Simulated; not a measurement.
PtS3: geometry relaxation (part 1 of 2)

- system: PtS3 (slab, 4 atoms in the cell)
- method: DFT PBE+D3(BJ), scalar-relativistic, plane waves, PAW, PAW set soft_1, spin-polarised

The structure derives from an entry of the Crystallography Open Database. The input holds or restrains some coordinates. Figures and captions count atoms from 1; the log counts them from 0 in places.

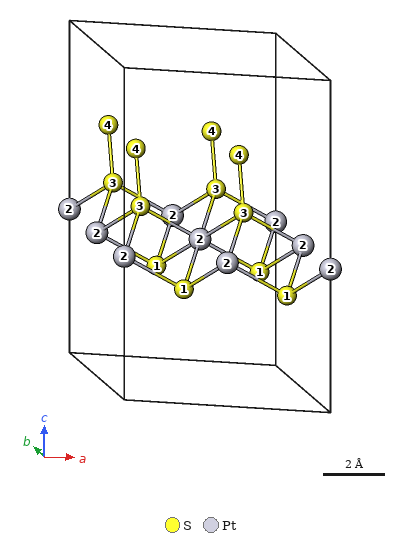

Fig. 1: The starting structure (ball-and-stick view of the 2 × 2 repeat of the cell, with the vacuum cut short, seen slightly off an axis; atoms are numbered from 1 in the order of the input). Near neighbours in the crystal (not all of them lie inside the picture): S has 3 Pt at 2.39 Å; Pt has 6 S at 2.39 Å; S has 3 Pt at 2.39 Å and 1 S at 1.93 Å; S has 1 S at 1.93 Å.

## Key numbers

```tsv
quantity	value
outcome	converged under the restraints of the input
electrons treated	36
free energy	−15232.1732 eV
work function, top face	5.02 eV
work function, bottom face	5.08 eV
Fermi energy	0.711 eV
gap on the k-point mesh	0.16 eV
net moment of the cell	0.00 μB
integrated absolute moment	0.00 μB
final volume	195.34 Å³
work function (upper face)	5.02 eV
largest force (length of the vector) at the end, held atoms and coordinates included	1.093 eV/Å
hardware	1 thread of AMD EPYC (Zen 3), 64 GiB of memory available, shared host
wall time	3.2 min
peak memory	0.64 GiB
```

## Remarks

Warnings of the run: some starting moments were not kept. Spin–orbit coupling is left out, which matters for Pt.

## Input file
```yaml
crystal:
  lattice:
    - [3.5415273038, 0.0, 0.0]
    - [-1.7707636519, 3.0670526133, 0.0]
    - [0.0, 0.0, 17.9835325651]
  atoms:
    - { symbol: S, position: [0.6666666667, 0.3333333333, 0.22242571] }
    - { symbol: Pt, position: [0.0, 0.0, 0.2914758968] }
    - { symbol: S, position: [0.3333333333, 0.6666666667, 0.3605260836] }
    - { symbol: S, position: [0.3333333333, 0.8333333333, 0.4625356509], spin: 2.0 }
basis:
  ecutwfc: 420
kpoints:
  mp_grid: { grid: [9, 9, 1] }
hamiltonian:
  xc: pbe
  pseudopotentials: { kind: paw, paw: { folder: soft_1 } }
  dispersion: d3bj
scf:
  occupations: { method: gaussian, width: 0.05 }
output:
  forces: true
  eigenvalues: true
  populations: true
magnetization:
  spin_polarized: true
relax:
  adjacent_minimum: "off"
  f_tol: 0.025
  max_steps: 16
  constraints: [{ sites: [0, 1, 2] }, { sites: [3], fix: xy }]
efield:
  axis: 3
  dipole_correction: true
  ramp_width: 0.04
```

Launched with:
```bash
dft run input.yaml --threads 1 --pin off --max-ram 3072MiB --backend cpu --events-out ev --progress --plain --runs-dir out
```

## The program's output
```
Engine: dft, x86_64-unknown-linux-gnu
Pseudopotentials: kind: paw
Pseudopotential: S, paw, valence charge 6, recommended cutoff 420 eV (normal), [file]
Pseudopotential: Pt, paw, valence charge 18, recommended cutoff 420 eV (normal), [file]
Functional definition: PBE
  parameter kappa = 0.804
  parameter beta = 0.06672455060314922
  exchange = pbe_x(kappa = kappa, mu = beta*pi^2/3)
  correlation = pbe_c(beta = beta)
Crystal: 4 atoms, lattice volume = 195.338 Å³
Basis set: ecut = 420 eV, 3775 PW (Γ), exchange–correlation on 48×48×250 points (8 copies of the dense FFT grid, shifted against one another)
Bands: 23, of which v1, the nominal top of the filled ones, is band 18 counted from 1 (17 counted from 0)
Symmetry: 1 space group operations
k-points: 41 of 81 (time reversal used)
Non-local potential: S, projectors of the file, l = 0: 2, l = 1: 2, l = 2: 1
Non-local potential: Pt, projectors of the file, l = 0: 3, l = 1: 2, l = 2: 2, l = 3: 1
PAW form: soft (Blöchl's): semilocal exchange-correlation on the pseudo side does not see the compensation charge
PAW one-centre angular grid: S, 110 points (default); XC on 64 Gauss nodes
PAW one-centre angular grid: Pt, 590 points (default); XC on 64 Gauss nodes
Initial density: superposition of atomic densities (neutral atoms: chi_scale 0, normalization atom)
Starting moments: Σ|m| = 2 μB on 1 of 4 sites
Initial wavefunctions: pseudopotential atomic-orbital guess
Functional: x = pbe(κ = 0.804, μ = 0.2195149727645171), c = pbe(β = 0.06672455060314922)
SCF iter   1: F=—  HF=-15231.575417 eV  |F-HF|=—  |Δ(HF+E_count)|=         —  Δρ=3.00e-2 (↑3.00e-2 ↓2.89e-2)  dr2=6.67e0  dr2_m=4.05e-1  M=0.067 μB ∫|m|=0.856 μB  β_m=0.31  ethr=3.10e-3  p=-0.000 e·Å  D=-6.68e-6 V/Å  ΔV_dip=0.00 eV  dr2_dipole=2.58e-2  V_vac-E_F(+/−)=4.22/4.22 eV  ⟨swp⟩=12.7  Hψ=14379  notcnv=0
Mixer restart at iter 1: flushing history
efield: sawtooth ramp at fractional position 0.8225 (placed from the atoms, in the widest stretch of the axis that holds none; the zero of the levels goes with the place), width 0.0400; the density the first Hamiltonian is built on has a dipole p = -0.000 e·Å; the dipole correction subtracts the counter field D = -6.68e-6 V/Å, which shifts the + side's vacuum level by +0.00 eV against the − side's; the planar-averaged density in the ramp window peaks in size at 4.6e-6 e/Å³
preconditioner: auto → LDOS  [metal: Δε(μ)=0.013 eV  Ē_g=9.475 eV  σ=0.050 eV  W_gap=0.15  n_scr=16 (ndim 8)  ℏωp=14.1 eV  f_vac=0.573  D(μ)=1.18/eV (n_scr^D=4)]
spin=Collinear: LDOS preconditioning applied to the charge; magnetization (m = ρ↑ − ρ↓) channel mixes plain (no charge-response kernel on spin).
SCF iter   2: F=—  HF=-15231.522421 eV  |F-HF|=—  |Δ(HF+E_count)|=   5.30e-2  Δρ=1.92e-2 (↑1.89e-2 ↓1.92e-2)  dr2=2.06e0  dr2_m=2.19e-1  M=0.061 μB ∫|m|=0.722 μB  β_m=0.32  ethr=3.10e-3  p=0.038 e·Å  D=3.52e-2 V/Å  ΔV_dip=-0.63 eV  dr2_dipole=3.66e-3  V_vac-E_F(+/−)=4.11/4.75 eV  ⟨swp⟩=3.3  Hψ=3888  notcnv=0  defer=61  κ⁻¹=1.0e0(r=1)
preconditioner: auto → none  [insulator: Δε(μ)=0.112 eV  Ē_g=9.454 eV  σ=0.050 eV  W_gap=0.56  n_scr=16 (ndim 8)  ℏωp=14.1 eV  f_vac=0.577  D(μ)=1.25/eV (n_scr^D=6)  ε∞_Penn≈3.2]
density mixer auto → broyden: gapped, with few screened modes (density of states about μ 0.67 of a free-electron gas's, 16 screened modes)
SCF iter   3: F=—  HF=-15232.110097 eV  |F-HF|=—  |Δ(HF+E_count)|=   5.88e-1  Δρ=9.86e-3 (↑9.86e-3 ↓6.82e-3)  dr2=1.60e0  dr2_m=4.41e-2  M=0.047 μB ∫|m|=0.577 μB  β_m=0.32  ethr=3.10e-3  p=-0.050 e·Å  D=-4.60e-2 V/Å  ΔV_dip=0.83 eV  dr2_dipole=5.62e-1  V_vac-E_F(+/−)=5.48/4.65 eV  ⟨swp⟩=3.6  Hψ=4572  notcnv=0  defer=64  κ⁻¹=2.0e-1(r=2)
SCF iter   4: F=—  HF=-15231.969712 eV  |F-HF|=—  |Δ(HF+E_count)|=   1.40e-1  Δρ=7.92e-3 (↑6.98e-3 ↓7.92e-3)  dr2=2.29e-1  dr2_m=4.62e-2  M=0.032 μB ∫|m|=0.467 μB  β_m=0.32  ethr=3.10e-3  p=0.046 e·Å  D=4.23e-2 V/Å  ΔV_dip=-0.76 eV  dr2_dipole=6.20e-2  V_vac-E_F(+/−)=4.37/5.13 eV  ⟨swp⟩=3.1  Hψ=3146  notcnv=0  defer=60  κ⁻¹=3.8e-3(r=3)
SCF iter   5: F=—  HF=-15232.182181 eV  |F-HF|=—  |Δ(HF+E_count)|=         —  Δρ=4.98e-3 (↑4.09e-3 ↓4.98e-3)  dr2=1.57e-2  dr2_m=3.09e-2  M=-0.000 μB ∫|m|=0.147 μB  β_m=0.30  ethr=6.35e-4  p=0.005 e·Å  D=5.05e-3 V/Å  ΔV_dip=-0.09 eV  dr2_dipole=8.57e-5  V_vac-E_F(+/−)=4.94/5.03 eV  ⟨swp⟩=3.6  Hψ=3108  notcnv=0  defer=60  κ⁻¹=3.8e-3(r=3)
SCF iter   6: F=—  HF=-15232.176205 eV  |F-HF|=—  |Δ(HF+E_count)|=   5.98e-3  Δρ=2.72e-3 (↑2.48e-3 ↓2.72e-3)  dr2=1.74e-3  dr2_m=1.13e-2  M=-0.000 μB ∫|m|=0.109 μB  β_m=0.30  ethr=4.35e-5  p=0.003 e·Å  D=3.20e-3 V/Å  ΔV_dip=-0.06 eV  dr2_dipole=4.42e-5  V_vac-E_F(+/−)=5.02/5.07 eV  ⟨swp⟩=2.8  Hψ=3776  notcnv=0  defer=65  κ⁻¹=5.1e-4(r=4)
SCF iter   7: F=—  HF=-15232.171827 eV  |F-HF|=—  |Δ(HF+E_count)|=   4.38e-3  Δρ=1.05e-3 (↑1.02e-3 ↓1.05e-3)  dr2=8.27e-4  dr2_m=1.85e-3  M=-0.000 μB ∫|m|=0.056 μB  β_m=0.30  ethr=4.82e-6  p=0.008 e·Å  D=7.31e-3 V/Å  ΔV_dip=-0.13 eV  dr2_dipole=1.83e-4  V_vac-E_F(+/−)=4.97/5.10 eV  ⟨swp⟩=3.2  Hψ=4456  notcnv=0  defer=65  κ⁻¹=1.6e-4(r=5)
SCF iter   8: F=—  HF=-15232.171340 eV  |F-HF|=—  |Δ(HF+E_count)|=   4.88e-4  Δρ=6.69e-4 (↑6.69e-4 ↓4.60e-4)  dr2=2.37e-4  dr2_m=4.95e-4  M=-0.000 μB ∫|m|=0.035 μB  β_m=0.36  ethr=2.30e-6  p=0.005 e·Å  D=4.88e-3 V/Å  ΔV_dip=-0.09 eV  dr2_dipole=1.90e-6  V_vac-E_F(+/−)=5.02/5.10 eV  ⟨swp⟩=2.1  Hψ=3107  notcnv=0  defer=65  κ⁻¹=2.4e-5(r=6)
SCF iter   9: F=—  HF=-15232.171748 eV  |F-HF|=—  |Δ(HF+E_count)|=   4.09e-4  Δρ=1.96e-4 (↑1.96e-4 ↓1.55e-4)  dr2=1.13e-4  dr2_m=3.48e-5  M=-0.000 μB ∫|m|=0.011 μB  β_m=0.30  ethr=6.57e-7  p=0.004 e·Å  D=3.58e-3 V/Å  ΔV_dip=-0.06 eV  dr2_dipole=3.82e-5  V_vac-E_F(+/−)=5.02/5.09 eV  ⟨swp⟩=3.1  Hψ=4467  notcnv=0  defer=65  κ⁻¹=3.0e-6(r=7)
SCF iter  10: F=—  HF=-15232.171836 eV  |F-HF|=—  |Δ(HF+E_count)|=   8.75e-5  Δρ=9.79e-5 (↑9.10e-5 ↓9.79e-5)  dr2=3.07e-5  dr2_m=1.27e-5  M=-0.000 μB ∫|m|=0.008 μB  β_m=0.31  ethr=3.13e-7  p=0.005 e·Å  D=5.01e-3 V/Å  ΔV_dip=-0.09 eV  dr2_dipole=1.01e-5  V_vac-E_F(+/−)=5.00/5.09 eV  ⟨swp⟩=2.5  Hψ=2848  notcnv=0  defer=65  κ⁻¹=9.0e-7(r=8)
SCF iter  11: F=—  HF=-15232.171851 eV  |F-HF|=—  |Δ(HF+E_count)|=   1.46e-5  Δρ=4.67e-5 (↑3.46e-5 ↓4.67e-5)  dr2=1.29e-6  dr2_m=2.48e-6  M=-0.000 μB ∫|m|=0.004 μB  β_m=0.30  ethr=8.52e-8  p=0.005 e·Å  D=4.71e-3 V/Å  ΔV_dip=-0.08 eV  dr2_dipole=1.07e-9  V_vac-E_F(+/−)=5.01/5.09 eV  ⟨swp⟩=2.0  Hψ=3034  notcnv=0  defer=65  κ⁻¹=1.3e-7(r=8)
SCF iter  12: F=—  HF=-15232.171858 eV  |F-HF|=—  |Δ(HF+E_count)|=   7.60e-6  Δρ=2.04e-5 (↑1.68e-5 ↓2.04e-5)  dr2=3.83e-7  dr2_m=5.14e-7  M=0.000 μB ∫|m|=0.001 μB  β_m=0.30  ethr=3.59e-9  p=0.005 e·Å  D=4.70e-3 V/Å  ΔV_dip=-0.08 eV  dr2_dipole=1.84e-8  V_vac-E_F(+/−)=5.01/5.09 eV  ⟨swp⟩=3.2  Hψ=4338  notcnv=0  defer=65  κ⁻¹=3.2e-7(r=8)
SCF iter  13: F=—  HF=-15232.171859 eV  |F-HF|=—  |Δ(HF+E_count)|=   8.36e-7  Δρ=7.77e-6 (↑7.77e-6 ↓7.06e-6)  dr2=4.05e-8  dr2_m=8.54e-8  M=-0.000 μB ∫|m|=0.001 μB  β_m=0.30  ethr=1.06e-9  p=0.005 e·Å  D=4.73e-3 V/Å  ΔV_dip=-0.09 eV  dr2_dipole=2.65e-9  V_vac-E_F(+/−)=5.01/5.09 eV  ⟨swp⟩=2.0  Hψ=3034  notcnv=0  defer=65  κ⁻¹=2.9e-6(r=8)
SCF iter  14: F=—  HF=-15232.171859 eV  |F-HF|=—  |Δ(HF+E_count)|=   1.26e-8  Δρ=3.14e-6 (↑3.14e-6 ↓2.94e-6)  dr2=1.46e-8  dr2_m=1.31e-8  M=-0.000 μB ∫|m|=0.000 μB  β_m=0.30  ethr=1.13e-10  p=0.005 e·Å  D=4.71e-3 V/Å  ΔV_dip=-0.08 eV  dr2_dipole=4.13e-9  V_vac-E_F(+/−)=5.01/5.09 eV  ⟨swp⟩=3.5  Hψ=4496  notcnv=0  defer=65  κ⁻¹=1.5e-6(r=8)
SCF iter  15: F=-15232.171859 eV  HF=-15232.171859 eV  |F-HF|=3.02e-8  |Δ(HF+E_count)|=   7.80e-8  Δρ=1.69e-6 (↑1.69e-6 ↓1.54e-6)  dr2=1.41e-8  dr2_m=3.41e-9  M=-0.000 μB ∫|m|=0.000 μB  ethr=4.04e-11  p=0.005 e·Å  D=4.70e-3 V/Å  ΔV_dip=-0.08 eV  dr2_dipole=4.70e-9  V_vac-E_F(+/−)=5.01/5.09 eV  ⟨swp⟩=10.0  Hψ=7619  notcnv=0
WARN: the starting moments were not kept: the SCF closed with an absolute magnetisation of 8.5e-5 μB, where they sum to 2 μB in size (1 site). That is at most 0.1 of that sum. Measured as dr2_m measures the in/out step, that magnetisation stands 6.5e-10 eV from none, at or under the dr2_threshold of 1.6e-5 eV: it is no larger than a step whose dr2_m would equal this threshold. The system may hold no moment; this SCF shows only that its start led to no more than that. To try another start: raise the starting moments (crystal.atoms[].spin, magnetization.per_species, magnetization.initial_magnetization, or on a non-collinear deck that types none of these the spinor_matrix: blocks that start its atoms; where the total moment is fixed, keep their sum and leave initial_magnetization as it is; typed ones take the place of any that the run laid by itself, positive ones on a crystal's lanthanoids without a Hubbard term where scf.initial_density.shell_occupations: [] is typed) or, if the notice of its spin-set hold's release reads "site moments contracting" or "site moments show no strong build", lengthen the hold (scf.mixing.spin_hold: { on: { confirm: 4 } }). Each may lead to a state that holds a moment. A second SCF, from the converged charge density, with the starting moments and any scf.initial_density.shell_occupations laid on it anew, would have followed, and was not run: the deck does not ask for one (magnetization.retry_lost_moments is false, the default). To let it run, set magnetization.retry_lost_moments: true and run the deck again, where that key's refused combinations let it; where memory then withholds it, that run's warning says so.
SCF 1 converged in 15 iterations: F = -15232.171859 eV  dr2 = 1.41e-8
  greatest PAW one-centre occupation: 1.000 electrons in one spin orbital (limit 2), on the Pt atom at site 1 (counted from 0), in its partial waves of l = 0
relax step   1: F+E_penalty+E_count = -15232.17185907 eV  Δ(F+E_penalty+E_count) = +0.000e0 eV  max|allowed force component| = 2.543e-1 eV/Å  Δτ_max = 0.0000 Å  (15 SCF iters, dr2 threshold 1.56e-5 eV, accepted)
Initial density: handed on by an earlier stage of this run
Starting moments: Σ|m| = 2 μB on 1 of 4 sites; this step starts from the density that it was given
Initial wavefunctions: those handed on with the density
iter 1 solved again at ethr=7.38e-6 eV; its pass at ethr=3.10e-3 eV (dr2=2.66e-3 eV) is discarded
```
